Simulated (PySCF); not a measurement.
**Run report: BiTe, charges calculation**

- system: BiTe (2 atoms in the cell)
- method: Kohn-Sham DFT of a periodic cell in Gaussian orbitals, PBE0(a), DZVP-MOLOPT-HYB/GTH-HYB (UZH), no spin polarisation (PySCF 2.14.0)

The structure derives from an entry of the Crystallography Open Database. It belongs to a series of runs on one base structure; here: exact exchange share = 0.1.

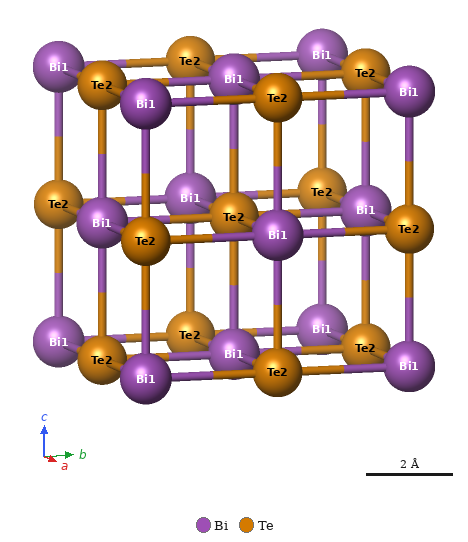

**Figure 1.** The structure as given in the input (ball-and-stick view of the cell 4 times as large as that of the calculation, set on its symmetry axes, seen slightly off an axis; atoms are numbered from 1 in the order of the input). An atom can appear more than once, as a periodic image. Near neighbours in the periodic cell (some may lie outside the picture): Bi has 6 Te at 3.23 to 3.24 Å; Te has 6 Bi at 3.23 to 3.24 Å.

**The input**
```python
import json
import numpy as np
from pyscf.pbc import gto, scf, dft, df

cell = gto.Cell()
cell.basis = {'Bi': 'DZVP-MOLOPT-HYB-GTH-q5', 'Te': 'DZVP-MOLOPT-HYB-GTH-q6'}
cell.pseudo = {'Bi': 'GTH-HYB-q5', 'Te': 'GTH-HYB-q6'}
cell.fromfile('POSCAR', format='poscar')
cell.ke_cutoff = 50  # hartree
cell.exp_to_discard = 0.02
cell.precision = 1e-08
cell.max_memory = 5040  # MB
cell.verbose = 4
cell.build()

res = {}
kpts = cell.make_kpts([2, 2, 2])
mf = dft.KRKS(cell, kpts, xc='0.1*HF + 0.9*GGA_X_PBE, GGA_C_PBE', exxdiv='ewald')
mf = mf.density_fit()
mf.with_df._cderi = 'cderi.h5'  # three-centre integrals saved by an earlier run on this cell, basis and mesh
mf.grids = dft.gen_grid.UniformGrids(cell)
mf = mf.smearing(sigma=0.00183747, method='fermi')  # hartree
mf.conv_tol = 1e-07
mf.max_cycle = 60

mf.kernel()
res.update(converged=bool(mf.converged), e_tot=mf.e_tot, nelec=cell.nelectron, nao=cell.nao, mesh=list(map(int, cell.mesh)), a=cell.lattice_vectors().tolist(), coords=cell.atom_coords().tolist(),
           mo_energy=[np.real(x).tolist() for x in mf.mo_energy], mo_occ=[np.real(x).tolist() for x in mf.mo_occ])
res.update(e_free=mf.e_free, e_zero=mf.e_zero)
res.update(kpts=cell.get_scaled_kpts(kpts).tolist())
res['parts'] = {k: float(np.real(v)) for k, v in mf.scf_summary.items() if np.isscalar(v)}
json.dump(res, open('results.json', 'w'))
if not mf.converged:
    raise SystemExit('SCF not converged')

print('levels (eV)')
for i, kp in enumerate(res['kpts'][:40]):
    print('k %7.4f %7.4f %7.4f  ' % tuple(kp), ' '.join('%.3f' % (x * 27.211386) for x in res['mo_energy'][i][:11]))

# Mulliken populations
dm, s = np.asarray(mf.make_rdm1()), np.asarray(mf.get_ovlp())
sites = cell.aoslice_by_atom()[:, 2:]
tot = np.einsum('kij,kji->i', dm, s).real / len(kpts)
res['mulliken'] = [cell.atom_charge(i) - tot[a0:a1].sum() for i, (a0, a1) in enumerate(sites)]
print('Mulliken charges', np.round(res['mulliken'], 5))
res['meta_lowdin'] = mf.mulliken_meta()[1].tolist()
res['done'] = True
json.dump(res, open('results.json', 'w'))
```

**File POSCAR**
```
BiTe
1.0
    0.0000000000      3.2350000000      3.2350000000
    3.2350000000      0.0000000000      3.2350000000
    3.2350000000      3.2350000000      0.0000000000
Bi Te
1 1
Direct
    0.0000000000      0.0000000000      0.0000000000
    0.5000000000      0.5000000000      0.5000000000
```

Launched with:
```bash
OMP_NUM_THREADS=4 python -u run.py > log
```

**What the program printed**
```
UserWarning: Electron number 11 and spin 0 are not consistent in cell

  warnings.warn('Electron number %d and spin %d are not consistent '
Discarded 0 diffused primitive functions, 0 contracted functions

******** <class 'pyscf.pbc.scf.smearing.SmearingKRKS'> ********
method = SmearingKRKS
initial guess = minao
damping factor = 0
level_shift factor = 0
DIIS = <class 'pyscf.scf.diis.CDIIS'>
diis_start_cycle = 1
diis_space = 8
diis_damp = 0
SCF conv_tol = 1e-07
SCF conv_tol_grad = None
SCF max_cycles = 60
direct_scf = True
direct_scf_tol = 1e-13

******** PBC SCF flags ********
N kpts = 8
Exchange divergence treatment (exxdiv) = ewald
    madelung (= occupied orbital energy shift) = 0.18749648569029648
    Total energy shift due to Ewald probe charge = -1/2 * Nelec*madelung = -1.0312306713
Smearing method = fermi
DF object = <pyscf.pbc.df.df.GDF object>
XC functionals = 0.1*HF + 0.9*GGA_X_PBE, GGA_C_PBE
small_rho_cutoff = 0
Uniform grid, mesh = [29 29 29]
Set gradient conv threshold to 0.000316228

******** <class 'pyscf.pbc.df.rsdf_builder._RSNucBuilder'> ********
mesh = [13 13 13] (2197 PWs)
ke_cutoff = 9.507272503089197
omega = 0.3913815666448906
exclude_d_aux = False
exclude_dd_block = True
j2c_eig_always = False
has_long_range = True
nelec by numeric integration = 10.999999999999767
init E= -9.6662826112988
    sigma = 0.00183747  Optimized mu = 0.220627283115  entropy = 1.95583005094
nelec by numeric integration = 10.999999999999908
    Total E(T) = -13.4597548921386  Free energy = -13.4633486711823  E0 = -13.4615517816605
cycle= 1 E= -13.4597548921386  delta_E= -3.79  |g|= 1.18  |ddm|= 8.85
    sigma = 0.00183747  Optimized mu = 0.228844164457  entropy = 0.0644202171691
nelec by numeric integration = 10.999999999999837
    Total E(T) = -13.4458059322646  Free energy = -13.445924302481  E0 = -13.4458651173728
cycle= 2 E= -13.4458059322646  delta_E= 0.0139  |g|= 1.41  |ddm|= 14.2
    sigma = 0.00183747  Optimized mu = 0.203822379537  entropy = 1.11098875473
nelec by numeric integration = 10.999999999999853
    Total E(T) = -13.6472492731829  Free energy = -13.6492906816901  E0 = -13.6482699774365
cycle= 3 E= -13.6472492731829  delta_E= -0.201  |g|= 0.301  |ddm|= 4.78
    sigma = 0.00183747  Optimized mu = 0.198319037607  entropy = 0.831615164723
nelec by numeric integration = 10.999999999999854
    Total E(T) = -13.6574970140681  Free energy = -13.6590250819848  E0 = -13.6582610480265
cycle= 4 E= -13.6574970140681  delta_E= -0.0102  |g|= 0.0479  |ddm|=  1.1
    sigma = 0.00183747  Optimized mu = 0.197114742289  entropy = 0.43596469426
nelec by numeric integration = 10.999999999999856
    Total E(T) = -13.658666357463  Free energy = -13.6594674295097  E0 = -13.6590668934863
cycle= 5 E= -13.658666357463  delta_E= -0.00117  |g|= 0.00638  |ddm|= 0.661
    sigma = 0.00183747  Optimized mu = 0.196502055008  entropy = 0.327547783302
nelec by numeric integration = 10.999999999999854
    Total E(T) = -13.658886105864  Free energy = -13.6594879650894  E0 = -13.6591870354767
cycle= 6 E= -13.658886105864  delta_E= -0.00022  |g|= 0.000299  |ddm|= 0.151
    sigma = 0.00183747  Optimized mu = 0.196411225837  entropy = 0.310004500358
nelec by numeric integration = 10.99999999999985
    Total E(T) = -13.6589187080859  Free energy = -13.6594883320552  E0 = -13.6592035200705
cycle= 7 E= -13.6589187080859  delta_E= -3.26e-05  |g|= 5.65e-05  |ddm|= 0.0233
    sigma = 0.00183747  Optimized mu = 0.196410659609  entropy = 0.309991972977
nelec by numeric integration = 10.999999999999856
    Total E(T) = -13.6589187314883  Free energy = -13.6594883324389  E0 = -13.6592035319636
cycle= 8 E= -13.6589187314883  delta_E= -2.34e-08  |g|= 2.1e-05  |ddm|= 0.000479
    sigma = 0.00183747  Optimized mu = 0.196410969873  entropy = 0.310123388003
nelec by numeric integration = 10.999999999999854
    Total E(T) = -13.6589184900834  Free energy = -13.6594883325052  E0 = -13.6592034112943
Extra cycle  E= -13.6589184900834  delta_E= 2.41e-07  |g|= 2.41e-05  |ddm|= 0.000479
converged SCF energy = -13.6589184900834
levels (eV)
k  0.0000  0.0000  0.0000   -7.842 -1.992 3.800 3.800 3.800 9.094 9.095 9.095 12.690 12.690 12.690
k -0.0000 -0.0000  0.5000   -6.018 -5.097 4.685 4.685 5.084 5.162 5.553 5.553 17.323 17.329 18.705
k  0.0000  0.5000 -0.0000   -6.018 -5.097 4.685 4.685 5.084 5.162 5.553 5.553 17.323 17.329 18.705
k  0.0000  0.5000  0.5000   -6.041 -3.897 0.257 2.101 2.101 9.949 10.645 10.645 11.974 15.899 20.104
k  0.5000  0.0000  0.0000   -6.018 -5.097 4.685 4.685 5.084 5.162 5.553 5.553 17.323 17.329 18.705
k  0.5000  0.0000  0.5000   -6.041 -3.897 0.257 2.101 2.101 9.949 10.645 10.645 11.974 15.899 20.104
k  0.5000  0.5000  0.0000   -6.041 -3.897 0.257 2.101 2.101 9.949 10.645 10.645 11.974 15.899 20.104
k  0.5000  0.5000  0.5000   -6.018 -5.097 4.685 4.685 5.084 5.162 5.553 5.553 17.323 17.329 18.705
Mulliken charges [ 0.05102 -0.05102]
 ** Mulliken pop on meta-lowdin orthogonal AOs **
 ** Mulliken pop  **
pop of  0 Bi 6s           1.98306
pop of  0 Bi 7s           0.00994
pop of  0 Bi 6px          0.18217
pop of  0 Bi 6py          0.18217
pop of  0 Bi 6pz          0.72075
pop of  0 Bi 7px          0.28553
pop of  0 Bi 7py          0.28553
pop of  0 Bi 7pz          0.36009
pop of  0 Bi 6dxy         0.01672
pop of  0 Bi 6dyz         0.03369
pop of  0 Bi 6dz^2        0.01672
pop of  0 Bi 6dxz         0.01672
pop of  0 Bi 6dx2-y2      0.03369
pop of  1 Te 5s           1.67735
pop of  1 Te 6s           0.24206
pop of  1 Te 5px          1.23806
pop of  1 Te 5py          1.41279
pop of  1 Te 5pz          1.41279
pop of  1 Te 6px          0.22325
pop of  1 Te 6py          0.28465
pop of  1 Te 6pz          0.28465
pop of  1 Te 5dxy         0.00576
pop of  1 Te 5dyz         0.04549
pop of  1 Te 5dz^2        0.01241
pop of  1 Te 5dxz         0.00576
pop of  1 Te 5dx2-y2      0.02819
 ** Mulliken atomic charges  **
charge of    0Bi =      0.87323
charge of    1Te =     -0.87323
```

**Key numbers**

| quantity | value |
| --- | --- |
| outcome | converged |
| space group (tolerance 0.01 Å) | Fm-3m (225) |
| electrons treated | 11 |
| free energy | −371.6936 eV |
| total energy | −371.6781 eV |
| Fermi energy | 5.345 eV |
| gap on the k-point mesh | none (metallic) |
| hardware | 4 threads of Intel Xeon (Granite Rapids), 128 GiB of memory available, shared host |
| wall time | 10 s (CPU time 38 s) |
| peak memory | 0.47 GiB |

Points of doubt noted for this run: coarse mesh; mesh coarse for exact exchange. Spin–orbit coupling is left out, which matters for Bi. The k-point mesh is coarse for a cell of this size, so the results may not be converged.
